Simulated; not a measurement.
# Electron bands of HfO₂ by PBEsol and r²SCAN

HfO₂ (space group P4₂/nmc, No. 137), with a = 3.567 Å and c = 5.166 Å. The same cell and path were run with PBEsol and r²SCAN. Each set has its zero at its own valence-band top.

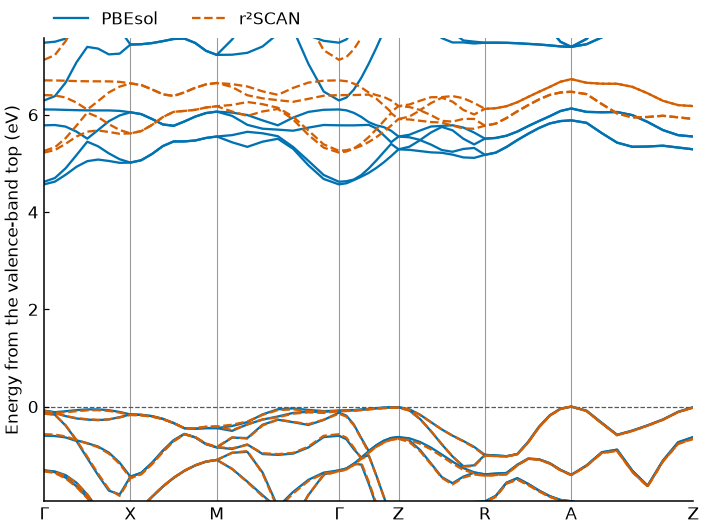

| functional | gap on the path (eV) | smallest vertical gap (eV) | valence top | conduction bottom |
| --- | --- | --- | --- | --- |
| PBEsol | 4.57 | 4.65 | A | Γ |
| r²SCAN | 5.22 | 5.32 | A | Γ |

r²SCAN gives the widest gap on this path, 5.22 eV, and PBEsol the narrowest, 4.57 eV: 0.65 eV apart. Both band edges stay at the same points. Spin–orbit coupling is left out; with Hf in the crystal it would split and shift some of these bands, gaps included. Pure HfO₂ takes this form only at high temperature.

Unless a measurement is named, the values are calculated.

Measured cost of the runs behind these results (SCF, dense-mesh levels and bands, from a saved state, HfO2, 6 atoms, k-mesh 6×6×4, cutoff 600 eV), all on 4 threads of Arm Neoverse V1, shared host:

| level | dense mesh | wall time |
| --- | --- | --- |
| PBEsol | 14×14×10 | 14 s |
| r2SCAN | 12×12×8 | 15 s |

Each time is that of one step. Some steps read the files of earlier runs, which need not all be listed here.
